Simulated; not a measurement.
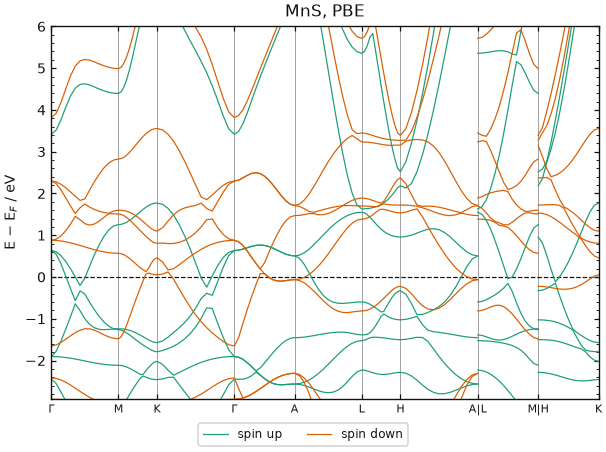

Band structure. Energies are counted from the Fermi level.

### Which Bravais lattice do the labels of the path belong to?

A hexagonal (primitive) lattice: the path Γ–M–K–Γ–A–L–H–A|L–M|H–K runs through the special points of its Brillouin zone.

This input was run:

```
crystal:
  lattice:
    - [3.2358635839, 0.0, 0.0]
    - [-1.617931792, 2.8023400668, 0.0]
    - [0.0, 0.0, 3.1073137143]
  atoms:
    - { symbol: Mn, position: [0.6666666667, 0.3333333333, 0.0], spin: 3.2 }
    - { symbol: S, position: [0.3333333333, 0.6666666667, 0.5] }
basis:
  ecutwfc: 420
kpoints:
  mp_grid: { grid: [18, 18, 18] }
  band_path:
    path:
      - [[0.0, 0.0, 0.0], [0.5, 0.0, 0.0], [0.33333333, 0.33333333, 0.0], [0.0, 0.0, 0.0], [0.0, 0.0, 0.5], [0.5, 0.0, 0.5], [0.33333333, 0.33333333, 0.5], [0.0, 0.0, 0.5]]
      - [[0.5, 0.0, 0.5], [0.5, 0.0, 0.0]]
      - [[0.33333333, 0.33333333, 0.5], [0.33333333, 0.33333333, 0.0]]
    npoints: 14
hamiltonian:
  xc: pbe
scf:
  occupations: { method: gaussian, width: 0.1 }
  n_extra_bands: 6
output:
  forces: true
  stress: true
  eigenvalues: true
  populations: true
  dos: { projected: true, de: 0.02, nscf_kmesh: { grid: [22, 22, 22] } }
  bader: true
  write_density: true
  write_potential: true
  elf: true
  volumetric_format: npy
magnetization:
  spin_polarized: true
checkpoint:
  read: start.run
  write: ck
  compress: false
  write_wavefunctions: false
  write_every: 100000
```

Run as:
```bash
dft run input.yaml --threads 1 --pin off --max-ram 2560MiB --backend cpu --events-out ev --progress --plain --runs-dir out
```

### Is there a gap at the Fermi level?

A metal: bands cross the Fermi level along this path.

### Which levels at H lie nearest to the Fermi level?

At H the nearest levels lie 0.22 eV below and 0.96 eV above the Fermi level.

The structure is an invented one, so it need not be a known or stable phase.

Run time: the calculation behind this (2 atoms in its input, 2 SCF iterations) took 66 s (wall time) on one thread of Arm Neoverse V2, with a peak memory of 0.6 GiB. The host was shared with other jobs. The program was a development build.
